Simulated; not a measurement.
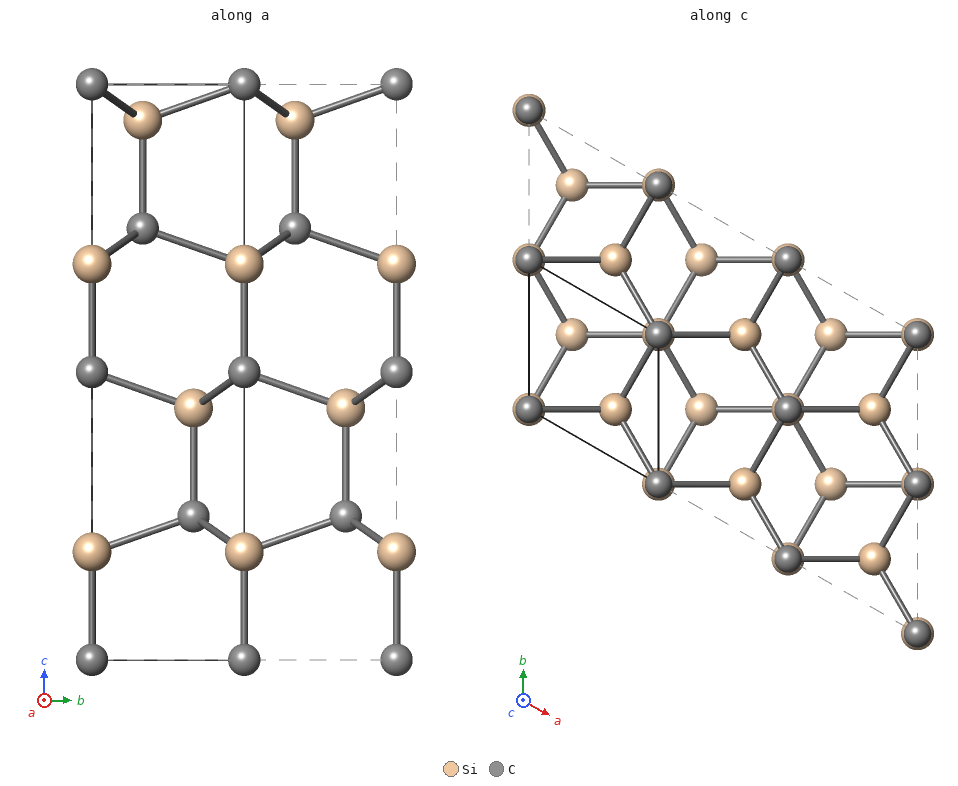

The crystal in a ball-and-stick representation, seen along the a axis and along the c axis. The solid frame is a single conventional unit cell within a 3×2×1 block.

SiC, space group P6_3mc (No. 186), a = 3.06 Å, b = 3.06 Å, c = 10.01 Å, α = 90.00°, β = 90.00°, γ = 120.00°.

Results below were computed with an electronic-structure code, DFT LDA, scalar-relativistic, plane waves, PAW; the settings were plane-wave cutoff 420 eV, a 12×12×4 sampling of the Brillouin zone, no spin polarisation.

> Does it come out as a metal, or with a gap?

A semiconductor at this level, with a gap of 2.18 eV on the k-mesh (the true edges may lie between mesh points, so the gap can be somewhat smaller).

> What is the electronic dielectric constant?

ε∞ averages 7.1.

The cell started as a structure listed in the Materials Project. Earlier steps of the study may have refined or changed the cell and positions. It was the input of a calculation with the program.

The LDA phonon run behind this took 3.3 min on 4 threads of Arm Neoverse N1, with a peak memory of 1.5 GiB. The command was `dft run input.yaml --threads 4 --pin off --max-ram 8192MiB --backend cpu --events-out ev --progress --plain --runs-dir out`. The host was shared, and the program was a development build.
